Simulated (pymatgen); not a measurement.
# Diffraction lines of TiO₂

TiO₂ is tetragonal, space group P4₂/mnm (No. 136). This is a computed pattern, not a measured one: kinematic X-ray intensities for Mo Kα₁ radiation (0.7093 Å) from 2° to 40°, with the atoms at rest and neutral spherical atoms. Lines under 0.5 % of the strongest are left out. Each line is drawn as a peak 0.15° wide.

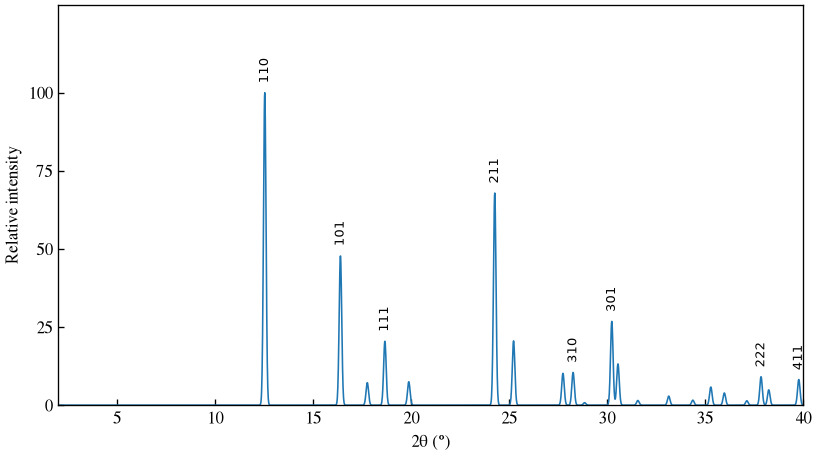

## Exercises

1. Which spacing of lattice planes gives the strongest line?
2. Where would the line at 30.25° stand with Cr Kα radiation (2.291 Å)?
3. (110) stands at 12.54° and (002) at 27.75°. What are a and c of this tetragonal cell?

## Answers

1. d = λ / (2 sin θ) = 0.7093 / (2 × sin 6.270°) = 3.247 Å; the planes are (110).
2. The spacing stays at 1.359 Å, so sin θ = 2.291 / (2 × 1.359) = 0.8429 and 2θ = 114.8°.
3. (110) gives a = d√(h² + k²) = 3.247 × 1.414 = 4.59 Å; (002) gives c = 2d = 2 × 1.479 = 2.96 Å.

Run time: 3.2 s on 1 thread of Arm Neoverse N1, shared host (pymatgen, X-ray powder pattern, TiO2).
